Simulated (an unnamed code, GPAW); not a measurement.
# CuS (model structure) sheet: optical absorption

Aim: how much light one layer of CuS (model structure) absorbs, and at which energies. The cell was made here by substitution or stacking, whether or not such a phase is known. The cell is first relaxed with the unnamed code.

Calculated with GPAW 26.7.0; DFT, LDA, plane-wave PAW (GPAW data sets), scalar-relativistic, RPA, optical limit.

## 1. The structure

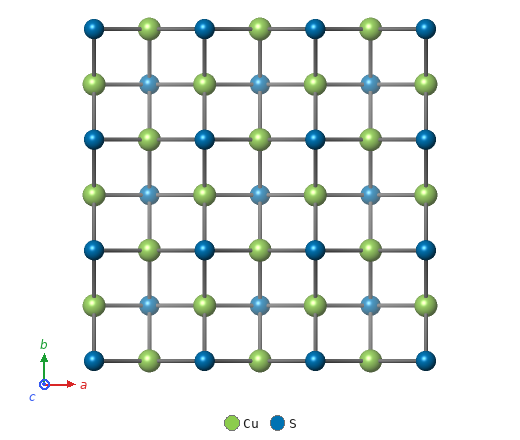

The cell as given, from above (copper green, sulfur blue). 3×3×1 cells are drawn. Some periodic images of atoms are drawn too.

The cell holds 4 atoms: 2 Cu and 2 S. Cell: a = 3.572 Å, b = 3.572 Å, c = 29.503 Å, α = 90.0°, β = 90.0°, γ = 90.0°. All Se replaced by S in a single layer of CuSe. Vacuum lies along c. The height across the vacuum is the one that the program set for its solve, not the one typed.

## 2. Relaxation

The structure was built or cut out here, so it is relaxed before any spectrum is computed.

This step: DFT, LDA, plane-wave PAW, default files, scalar-relativistic, relaxation (unnamed code).

The input, input.yaml:

```yaml
crystal:
  lattice:
    - [3.57237031, 0.0, 0.0]
    - [0.0, 3.57237031, 0.0]
    - [0.0, 0.0, 19.01288089]
  atoms:
    - { symbol: Cu, position: [0.5, 0.0, 0.5] }
    - { symbol: Cu, position: [0.0, 0.5, 0.5] }
    - { symbol: S, position: [0.0, 0.0, 0.57498802] }
    - { symbol: S, position: [0.5, 0.5, 0.42501198] }
  periodic: [true, true, false]
kpoints:
  mp_grid: { grid: [6, 6, 1] }
scf:
  occupations: { method: fermi_dirac, width: 0.05 }
hamiltonian:
  xc: lda
output:
  forces: true
  stress: true
  write_density: true
  write_potential: true
  elf: true
  volumetric_format: npy
relax:
  f_tol: 0.02
  max_steps: 50
  cell: {}
```

On the command line:

```bash
$ dft run input.yaml --threads 1 --pin off --max-ram 4096MiB --backend cpu --events-out ev --progress --plain --runs-dir out
```

Numbers of over 12 decimals in the logs are rounded to 6 here.

What it wrote:

```text
Warning: crystal.periodic: the lattice vector that does not repeat stood 0.000° off the slab's normal, 19.013 Å along it as the deck builds it. The run solves the slab on a vector along the normal, 29.503 Å long, with every atom where it was (on the deck's vector they left 16.16 Å outside them, and the widest stretch free of ions among them is 1.43 Å). A fractional position that the run reports is one of the run's ce [...]
crystal.periodic: the lattice vector that does not repeat stood 0.000° off the slab's normal, 19.013 Å along it as the deck builds it. The run solves the slab on a vector along the normal, 29.503 Å long, with every atom where it was (on the deck's vector they left 16.16 Å outside them, and the widest stretch free of ions among them is 1.43 Å). A fractional position that the run reports is one of the run's cell, which [...]
Engine: dft, aarch64-unknown-linux-gnu
Pseudopotentials: kind: paw
Pseudopotential: Cu, paw, valence charge 19, recommended cutoff 420 eV (normal), Cu.paw
Pseudopotential: S, paw, valence charge 6, recommended cutoff 420 eV (normal), S.paw
Functional definition: SPW92
  exchange = slater_x
  correlation = pw_c
Crystal: 4 atoms, lattice volume = 376.512 Å³
Basis set: ecut = 420 eV, 7287 PW (Γ)
Bands: 30, of which v1, the nominal top of the filled ones, is band 25 counted from 1 (24 counted from 0)
Symmetry: 16 space group operations
Space group: P4/nmm (ITA 129), of the structure as read, at distance tolerance 7.2e-5 Å
k-points: 10 of 36
Non-local potential: Cu, projectors of the file, l = 0: 3, l = 1: 2, l = 2: 3, l = 3: 1
Non-local potential: S, projectors of the file, l = 0: 2, l = 1: 2, l = 2: 2
PAW form: soft (Blöchl's): semilocal exchange-correlation on the pseudo side does not see the compensation charge
PAW frozen core: Cu, regenerated for the run's functional, and the local potential with it (the file was generated under x = pbe(κ = 0.804, μ = 0.219515), c = pbe(β = 0.066725))
PAW frozen core: S, regenerated for the run's functional, and the local potential with it (the file was generated under x = pbe(κ = 0.804, μ = 0.219515), c = pbe(β = 0.066725))
PAW one-centre angular grid: Cu, 590 points (default); XC on 64 Gauss nodes
PAW one-centre angular grid: S, 110 points (default); XC on 64 Gauss nodes
Initial density: superposition of atomic densities (neutral atoms: chi_scale 0, normalization atom), corrected by the library's trained network
Initial wavefunctions: pseudopotential atomic-orbital guess
Functional: x = slater, c = lda
SCF iter   1: F=—  HF=-14850.421869 eV  |F-HF|=—  |Δ(HF+E_count)|=         —  Δρ=5.02e-3  dr2=5.41e-2  ethr=1.77e-3  ⟨swp⟩=14.8  Hψ=2234  notcnv=0
preconditioner: auto → LDOS  [insulator: Δε(μ)=0.211 eV  Ē_g=8.836 eV  σ=0.050 eV  W_gap=0.78  n_scr=46 (ndim 8)  ℏωp=11.2 eV  f_vac=0.793  D(μ)=2.99/eV (n_scr^D=10)  ε∞_Penn≈2.6  β→1.0]
SCF iter   2: F=—  HF=-14850.444887 eV  |F-HF|=—  |Δ(HF+E_count)|=   2.30e-2  Δρ=7.90e-3  dr2=1.20e-1  ethr=1.08e-4  ⟨swp⟩=3.9  Hψ=909  notcnv=0
SCF iter   3: F=—  HF=-14850.405264 eV  |F-HF|=—  |Δ(HF+E_count)|=   3.96e-2  Δρ=1.18e-3  dr2=3.21e-3  ethr=1.08e-4  ⟨swp⟩=2.2  Hψ=602  notcnv=0
SCF iter   4: F=—  HF=-14850.404615 eV  |F-HF|=—  |Δ(HF+E_count)|=   6.49e-4  Δρ=1.76e-4  dr2=1.83e-4  ethr=6.42e-6  ⟨swp⟩=3.2  Hψ=748  notcnv=0
SCF iter   5: F=—  HF=-14850.404632 eV  |F-HF|=—  |Δ(HF+E_count)|=   1.73e-5  Δρ=4.86e-5  dr2=1.07e-5  ethr=3.65e-7  ⟨swp⟩=2.9  Hψ=662  notcnv=0
SCF iter   6: F=—  HF=-14850.404599 eV  |F-HF|=—  |Δ(HF+E_count)|=   3.37e-5  Δρ=1.77e-5  dr2=1.04e-6  ethr=2.14e-8  ⟨swp⟩=2.8  Hψ=618  notcnv=0
SCF iter   7: F=—  HF=-14850.404599 eV  |F-HF|=—  |Δ(HF+E_count)|=   1.37e-8  Δρ=6.78e-6  dr2=1.76e-7  ethr=2.07e-9  ⟨swp⟩=3.1  Hψ=610  notcnv=0
SCF iter   8: F=—  HF=-14850.404599 eV  |F-HF|=—  |Δ(HF+E_count)|=   3.47e-8  Δρ=6.34e-6  dr2=1.07e-7  ethr=2.00e-10  ⟨swp⟩=12.9  Hψ=2719  notcnv=0
SCF iter   9: F=-14850.404599 eV  HF=-14850.404599 eV  |F-HF|=5.52e-8  |Δ(HF+E_count)|=   1.17e-8  Δρ=1.29e-6  dr2=4.55e-9  ethr=2.00e-10  ⟨swp⟩=11.3  Hψ=2314  notcnv=0
SCF 1 converged in 9 iterations: F = -14850.404599 eV  dr2 = 4.55e-9
  greatest PAW one-centre occupation: 1.000 electrons in one spin orbital (limit 2), on the Cu atom at site 1 (counted from 0), in its partial waves of l = 0
relax step   1: F+E_penalty+E_count = -14850.40459879 eV  Δ(F+E_penalty+E_count) = +0.000e0 eV  max|allowed force component| = 4.713e-1 eV/Å  Δτ_max = 0.0000 Å  P = -0.916 N/m  Ω = 376.512 Å³  fix = [c, alpha, beta]  reactions: c -0.000 N/m  (9 SCF iters, dr2 threshold 1.00e-7 eV, accepted)
Crystal: 4 atoms, lattice volume = 377.003 Å³
Initial density: handed on by an earlier stage of this run
Initial wavefunctions: those handed on with the density
iter 1 solved again at ethr=1.06e-6 eV; its pass at ethr=3.10e-3 eV (dr2=5.31e-4 eV) is discarded
SCF iter   1: F=—  HF=-14850.419388 eV  |F-HF|=—  |Δ(HF+E_count)|=         —  Δρ=5.22e-4  dr2=5.85e-4  ethr=1.06e-6  ⟨swp⟩=4.3  Hψ=1819  notcnv=0
preconditioner: auto → LDOS  [insulator: Δε(μ)=0.175 eV  Ē_g=8.928 eV  σ=0.050 eV  W_gap=0.70  n_scr=46 (ndim 8)  ℏωp=11.2 eV  f_vac=0.795  D(μ)=3.44/eV (n_scr^D=12)  ε∞_Penn≈2.6  β→1.0]
SCF iter   2: F=—  HF=-14850.419179 eV  |F-HF|=—  |Δ(HF+E_count)|=   2.09e-4  Δρ=1.48e-4  dr2=9.79e-5  ethr=1.06e-6  ⟨swp⟩=2.0  Hψ=487  notcnv=0
SCF iter   3: F=—  HF=-14850.419171 eV  |F-HF|=—  |Δ(HF+E_count)|=   7.98e-6  Δρ=2.28e-4  dr2=1.18e-4  ethr=1.96e-7  ⟨swp⟩=3.1  Hψ=676  notcnv=0
SCF iter   4: F=—  HF=-14850.419149 eV  |F-HF|=—  |Δ(HF+E_count)|=   2.23e-5  Δρ=1.28e-4  dr2=3.97e-5  ethr=1.96e-7  ⟨swp⟩=2.2  Hψ=420  notcnv=0
SCF iter   5: F=—  HF=-14850.419148 eV  |F-HF|=—  |Δ(HF+E_count)|=   6.80e-7  Δρ=5.23e-5  dr2=7.50e-6  ethr=7.95e-8  ⟨swp⟩=2.3  Hψ=468  notcnv=0
SCF iter   6: F=—  HF=-14850.419152 eV  |F-HF|=—  |Δ(HF+E_count)|=   3.87e-6  Δρ=1.50e-5  dr2=6.47e-7  ethr=1.50e-8  ⟨swp⟩=2.9  Hψ=594  notcnv=0
SCF iter   7: F=-14850.419153 eV  HF=-14850.419153 eV  |F-HF|=2.54e-8  |Δ(HF+E_count)|=   1.28e-6  Δρ=2.47e-6  dr2=1.57e-8  ethr=8.00e-10  ⟨swp⟩=13.7  Hψ=2850  notcnv=0
SCF 2 converged in 7 iterations: F = -14850.419153 eV  dr2 = 1.57e-8
relax step   2: F+E_penalty+E_count = -14850.41915310 eV  Δ(F+E_penalty+E_count) = -1.455e-2 eV  max|allowed force component| = 2.856e-1 eV/Å  Δτ_max = 0.0201 Å  P = -0.345 N/m  Ω = 377.003 Å³  energy of the carried Pulay correction = -2.985e-5 eV  fix = [c, alpha, beta]  reactions: c -0.000 N/m  (7 SCF iters, dr2 threshold 4.00e-7 eV, accepted)
Crystal: 4 atoms, lattice volume = 380.765 Å³
Basis set: ecut = 420 eV, 7363 PW (Γ)
[...]
relax step   4: F+E_penalty+E_count = -14850.43249070 eV  Δ(F+E_penalty+E_count) = -2.308e-3 eV  max|allowed force component| = 1.887e-2 eV/Å  Δτ_max = 0.0113 Å  P = +0.369 N/m  Ω = 384.223 Å³  energy of the carried Pulay correction = -4.646e-4 eV  fix = [c, alpha, beta]  reactions: c +0.000 N/m  (7 SCF iters, dr2 threshold 3.65e-7 eV, accepted)
[...]
relax step   5: F+E_penalty+E_count = -14850.44171592 eV  Δ(F+E_penalty+E_count) = -9.225e-3 eV  max|allowed force component| = 7.237e-2 eV/Å  Δτ_max = 0.0528 Å  P = +0.053 N/m  Ω = 399.454 Å³  energy of the carried Pulay correction = -1.355e-3 eV  fix = [c, alpha, beta]  reactions: c +0.000 N/m  (8 SCF iters, dr2 threshold 2.07e-7 eV, accepted)
[...]
relax step   6: F+E_penalty+E_count = -14850.38824693 eV  Δ(F+E_penalty+E_count) = +5.347e-2 eV  max|allowed force component| = 2.407e-1 eV/Å  Δτ_max = 0.1495 Å  P = -0.966 N/m  Ω = 438.176 Å³  energy of the carried Pulay correction = -3.470e-3 eV  fix = [c, alpha, beta]  (8 SCF iters, dr2 threshold 3.27e-7 eV, rejected (line search))
[...]
relax step   7: F+E_penalty+E_count = -14850.44179686 eV  Δ(F+E_penalty+E_count) = -8.094e-5 eV  max|allowed force component| = 1.401e-1 eV/Å  Δτ_max = 0.0315 Å  P = +0.704 N/m  Ω = 402.189 Å³  energy of the carried Pulay correction = -1.511e-3 eV  fix = [c, alpha, beta]  reactions: c +0.000 N/m  (11 SCF iters, accepted)
[...]
relax step   8: F+E_penalty+E_count = -14850.44501562 eV  Δ(F+E_penalty+E_count) = -3.219e-3 eV  max|allowed force component| = 8.395e-3 eV/Å  Δτ_max = 0.0055 Å  P = -0.017 N/m  Ω = 408.104 Å³  energy of the carried Pulay correction = -1.845e-3 eV  fix = [c, alpha, beta]  reactions: c -0.000 N/m  (7 SCF iters, dr2 threshold 4.00e-7 eV, accepted)
Initial wavefunctions: pseudopotential atomic-orbital guess (no wavefunctions were taken with the density)
iter 1 solved again at ethr=1.62e-6 eV; its pass at ethr=3.10e-3 eV (dr2=8.11e-4 eV) is discarded
SCF iter   1: F=—  HF=-14850.440942 eV  |F-HF|=—  |Δ(HF+E_count)|=         —  Δρ=4.43e-4  dr2=2.10e-5  ethr=1.62e-6  ⟨swp⟩=4.7  Hψ=3278  notcnv=0
preconditioner: auto → LDOS  [metal: Δε(μ)=0.108 eV  Ē_g=8.879 eV  σ=0.050 eV  W_gap=0.42  n_scr=54 (ndim 8)  ℏωp=10.7 eV  f_vac=0.806  D(μ)=4.31/eV (n_scr^D=12)  β→1.0]
SCF iter   2: F=—  HF=-14850.447956 eV  |F-HF|=—  |Δ(HF+E_count)|=   7.01e-3  Δρ=1.89e-4  dr2=1.10e-4  ethr=4.20e-8  ⟨swp⟩=3.5  Hψ=790  notcnv=0
SCF iter   3: F=—  HF=-14850.447933 eV  |F-HF|=—  |Δ(HF+E_count)|=   2.30e-5  Δρ=4.69e-5  dr2=2.00e-5  ethr=4.20e-8  ⟨swp⟩=2.6  Hψ=587  notcnv=0
SCF iter   4: F=—  HF=-14850.447938 eV  |F-HF|=—  |Δ(HF+E_count)|=   5.10e-6  Δρ=1.29e-4  dr2=4.16e-5  ethr=3.99e-8  ⟨swp⟩=2.9  Hψ=651  notcnv=0  recentre
SCF iter   5: F=—  HF=-14850.447888 eV  |F-HF|=—  |Δ(HF+E_count)|=   5.03e-5  Δρ=2.53e-5  dr2=2.09e-6  ethr=3.99e-8  ⟨swp⟩=2.4  Hψ=515  notcnv=0
SCF iter   6: F=—  HF=-14850.447694 eV  |F-HF|=—  |Δ(HF+E_count)|=   1.94e-4  Δρ=5.71e-6  dr2=5.87e-8  ethr=4.19e-9  ⟨swp⟩=2.8  Hψ=508  notcnv=0
SCF iter   7: F=—  HF=-14850.447703 eV  |F-HF|=—  |Δ(HF+E_count)|=   9.84e-6  Δρ=1.55e-6  dr2=6.06e-9  ethr=1.17e-10  ⟨swp⟩=3.1  Hψ=675  notcnv=0
SCF iter   8: F=—  HF=-14850.447703 eV  |F-HF|=—  |Δ(HF+E_count)|=   5.77e-8  Δρ=2.20e-7  dr2=2.25e-10  ethr=1.21e-11  ⟨swp⟩=3.5  Hψ=718  notcnv=0
SCF iter   9: F=—  HF=-14850.447703 eV  |F-HF|=—  |Δ(HF+E_count)|=   2.74e-9  Δρ=1.79e-7  dr2=7.57e-11  ethr=1.00e-12  ⟨swp⟩=1.7  Hψ=381  notcnv=0
SCF iter  10: F=-14850.447703 eV  HF=-14850.447703 eV  |F-HF|=1.11e-10  |Δ(HF+E_count)|=  8.91e-11  Δρ=5.89e-8  dr2=7.43e-12  ethr=1.00e-12  ⟨swp⟩=11.1  Hψ=2188  notcnv=0
SCF 9 converged in 10 iterations: F = -14850.447703 eV  dr2 = 7.43e-12
relax step   9: F+E_penalty+E_count = -14850.44770346 eV  Δ(F+E_penalty+E_count) = -2.688e-3 eV  max|allowed force component| = 9.007e-3 eV/Å  Δτ_max = 0.0000 Å  P = +0.017 N/m  Ω = 408.104 Å³  fix = [c, alpha, beta]  reactions: c +0.000 N/m  stress off target by 1.65e-2 N/m on what of the cell is left free  SCF on the basis re-selected at this cell (its energy is not comparable with the rows above)  (10 SCF iters)
basis re-selected at this cell: Δ(F+E_penalty+E_count) = -2.688e-3 eV, ΔP = +0.033 N/m vs the last step (what re-selecting the basis moved, of the pressure what is left beyond the Pulay correction that the steps carried, after the strain that the cell walked since its last selection, with what the two solves' SCF thresholds leave and, on support functions, any second-order correction that the steps lacked; it is no measure of the basis error at this ecutwfc). The dense FFT grid was sized anew with the basis: this SCF ran on 25×25×200 points, the steps before it on 24×24×200, so part of this shift can come from that change (see relax.cell in the input reference). [rest of the remark cut]
WARN: The output density's exchange-correlation potential varies sharply where the density is thin. Do not read a vacuum level from v_tot or v_xc, or from such a field of the output density. On a cell that repeats whose density bears no net charge and no dipole along the vacuum's axis use v_es (v_loc + v_h of the components); under efield.dipole_correction with no amplitude use v_es + v_field, which holds any externa [...]
SCF converged after 10 iterations
Free energy (F): -14850.447703 eV
Harris-Foulkes:  -14850.447703 eV  (|F-HF|=1.11e-10)
Internal energy: -14850.411667 eV  (E = F + TS)
E sigma→0 (E₀):  -14850.429685 eV
Entropy (-TS):   -0.036037 eV (-9.009 meV/atom)
Fermi energy:    -5.916408 eV
--- Per-component energies (eV) ---
  E_band       = -1730.197101
  E_kinetic    = 813.747605
  E_local      = -116545.938546  (includes V_loc(G=0)·N_el)
  E_nonlocal   = 847.025627
  E_hartree    = 57235.131419
  E_xc         = -370.176598
  E_vxc        = -405.928422  (∫ρ·V_xc dr)
  E_paw        = -4321.238376  (= ΣΔE_a)
  E_vpaw       = -909.367051  (= ΣTr[D̂ρ^β])
  E_aug_tail   = 0.000371  (compensation charges beyond the density's cutoff)
  E_ewald      = 47489.831116
  E_core_change = 1.205715  (= ΣΔE_core)
  E_smearing   = -0.036037  (= −TS)
  E_closure    = 0.000000  (closes the sum)
  Σ components = -14850.447703   (vs F -14850.447703, Δ=0.00e0)
--- Forces (eV/Å), atoms counted from 1 ---
  atom   1  Cu    -0.00000000     0.00000000    -0.00000000
  atom   2  Cu     0.00000000    -0.00000000     0.00000000
  atom   3  S     -0.00000000    -0.00000000    -0.00900681
  atom   4  S      0.00000000     0.00000000     0.00900681
  max |Σ_I F_I| component: 3.03e-28 eV/Å
--- 2D stress c σ (N/m, compression-positive) ---
        0.016522      -0.000000       0.000000
       -0.000000       0.016522      -0.000000
        0.000000      -0.000000       0.000000
  P = ½ c Tr σ = 0.0165 N/m
--- Band table (eV; the first three rows and the last of 10) ---
  k-point 0: bands = [... 21 lower, -7.6372, -7.6372, -5.6602, -5.1415, -5.1415, -2.4087, -1.7494, -1.4180, ... 1 higher]
  k-point 1: bands = [... 21 lower, -7.9825, -7.1343, -5.7017, -5.7009, -5.1999, -1.7729, -1.5558, -0.2580, ... 1 higher]
  k-point 2: bands = [... 21 lower, -8.3002, -6.4680, -6.2172, -5.9094, -5.4142, -1.4563, -0.9482, 0.0934, ... 1 higher]
  k-point 9: bands = [... 21 lower, -8.6327, -7.8661, -7.8661, -7.4555, -7.4555, -0.8432, -0.8432, 0.3247, ... 1 higher]
  the weakly bound empty levels are not read free of the cell's end (no_gap_told)
--- Relaxed structure (8 steps of the walk, 7 accepted, 1 SCFs on fresh bases) ---
  F+E_penalty+E_count = -14850.44770346 eV   max|allowed force component| = 9.007e-3 eV/Å   (the final SCF, on the basis selected at the relaxed cell)
  cell:  # Å, volume = 408.1037 Å³
    - [3.719226, 0, 0]
    - [0, 3.719226, 0]
    - [0, 0, 29.502953]
  atoms:
    - { symbol: Cu, position: [0.500000, 0, 0.322220] }
    - { symbol: Cu, position: [0, 0.500000, 0.322220] }
    - { symbol: S, position: [0, 0, 0.365010] }
    - { symbol: S, position: [0.500000, 0.500000, 0.279430] }
```

It took 74 s on 1 thread of Arm Neoverse V1, shared host; peak memory 0.51 GiB.

With the open boundary the program solves in a cell lengthened to 29.5 Å along the normal; volumes below are of that cell.

The steps of the relaxation:

```csv
step,energy less that of the first step (eV),largest force component (eV/Å),volume (Å³)
1,0.0000,0.4713,376.51
2,-0.0146,0.2856,377.00
3,-0.0256,0.0334,380.76
4,-0.0279,0.0189,384.22
5,-0.0371,0.0724,399.45
6,0.0164,0.2407,438.18
7,-0.0372,0.1401,402.19
8,-0.0404,0.0084,408.10
9*,-0.0431,0.0090,408.10
```

Relaxation steps marked * repeat the geometry before them on a plane-wave basis chosen anew for their cell, so energy and pressure can jump there. Relaxation step 6 was tried and not accepted.

The run keeps the 16 symmetry operations that it works with, so distortions that break them were not tested.

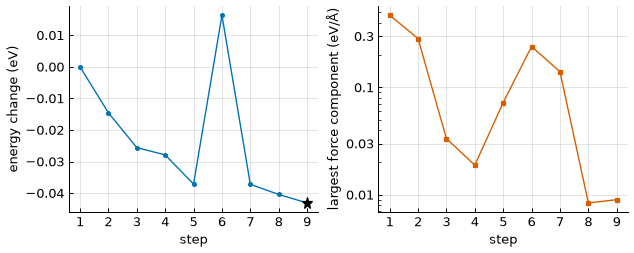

Energy and largest force along the relaxation. Stars mark steps on a basis chosen anew.

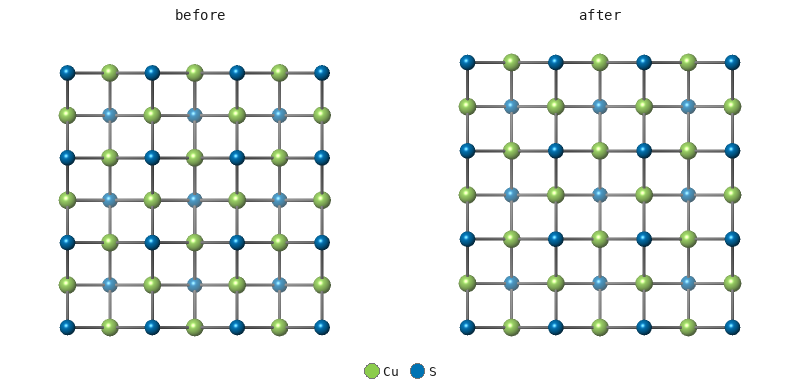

Before and after, at one scale.

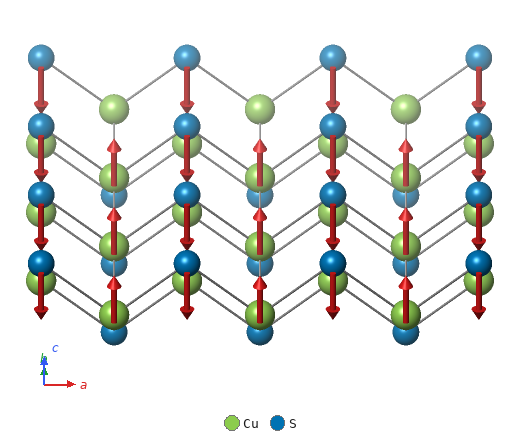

Displacements in the relaxation, exaggerated, measured against the changing cell; the longest in the cell stands for 0.16 Å. 3×3×1 cells are drawn. Some periodic images of atoms are drawn too.

| cell as run | before | after | change |
| --- | --- | --- | --- |
| a (Å) | 3.572 | 3.719 | +4.1 % |
| b (Å) | 3.572 | 3.719 | +4.1 % |

The atoms that moved most (Å, along periodic axes as changes of fractional coordinates times the final cell, across vacuum about the mean position):

| atom | dx | dy | dz | length |
| --- | --- | --- | --- | --- |
| S3 | 0.000 | 0.000 | -0.163 | 0.163 |
| S4 | 0.000 | 0.000 | 0.163 | 0.163 |

Final coordinates:

```
Cu S
1.0
     3.71923    0.00000    0.00000
     0.00000    3.71923    0.00000
     0.00000    0.00000   29.50295
Cu S
2 2
Cartesian
  1.8596 0.0000 9.5064
  0.0000 1.8596 9.5064
  0.0000 0.0000 10.7689
  1.8596 1.8596 8.2440
```

The relaxation ends with a largest force component of 0.0090 eV/Å.

[end of part 1 of 2]

[Machine, clock and banner lines and Python warnings are left out of the logs.]

[Logs are printed without paths, hosts, clocks, repeated set-up lines and the standing remarks that a program may print on its own settings, such as how far it seeks lower states.]

[Hosts, paths, dates, database ids (printed as entryN), source tags and the programs' standing remarks are cut or masked in the printed files.]
